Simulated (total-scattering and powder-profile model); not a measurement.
# How small crystallites broaden the lines of GaP

GaP (space group F4̄3m, No. 216); a = 5.450 Å. The lines were simulated for Cu Kα₁ and Kα₂ radiation with everything equal but the crystallites: large ones, ones of 50 nm and 30 nm, and ones with a microstrain of 0.1 %. The left panel shows the shape that the simulation gives one line, without its neighbours; the right one shows the widths of all lines. All widths are those of the Kα₁ line alone; the Kα₂ line beside it widens the peak that is measured.

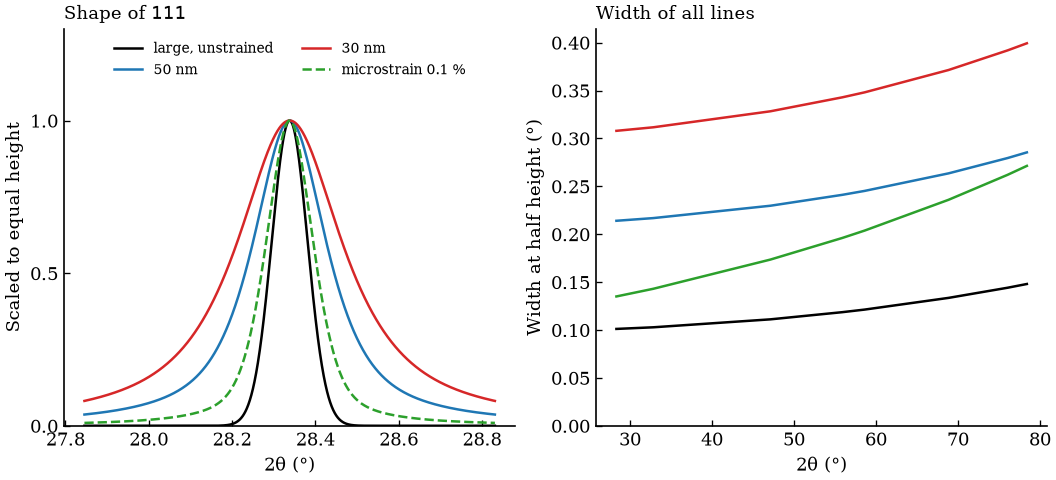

(111) at 28.3° is 0.101° wide for large, unstrained crystallites, which is the instrument's share, and 0.308° for crystallites of 30 nm. Scherrer's formula D = 0.9λ/(β cos θ), with the difference of 0.207° as β, gives 40 nm against the 30 nm put in; the two widths don't simply add, since the instrument's part is Gaussian and that of the size Lorentzian. Microstrain, a spread of the lattice constants, broadens lines by 4ε tan θ and so acts most at high angles (0.135° to 0.271° wide over this range at 0.1 %), while the size broadens them by 1/cos θ, nearly evenly at low angles. That difference tells the two apart.
